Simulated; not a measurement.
# Structure of TiAu

TiAu in the orthorhombic space group Cmmm; a = 6.535 Å, b = 6.765 Å and c = 2.980 Å. This is the relaxed structure, by PBEsol.

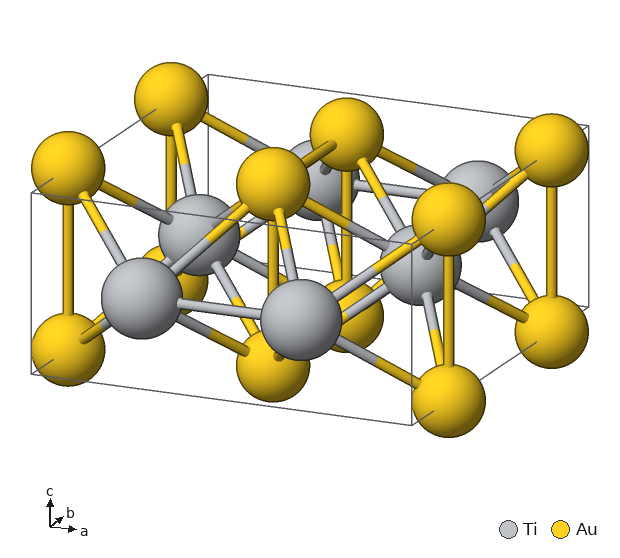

Thin lines mark the conventional cell.

Around each Ti lie eight Au and three Ti, nine at 2.73–2.82 Å and two at 2.98 Å. Around each Au lie eight Ti and three Au, nine at 2.80–2.82 Å and two at 2.98 Å.

The conventional cell holds 4 formula units in 131.7 Å³, which makes a density of 12.34 g/cm³.

Measured cost: 4.8 min on 4 threads of Intel Xeon Platinum 8259CL at 2.50GHz (Skylake/Cascade Lake), shared host (cell relaxation, PBEsol, spin-polarised, TiAu, 4 atoms, k-mesh 14×10×10, cutoff 420 eV).
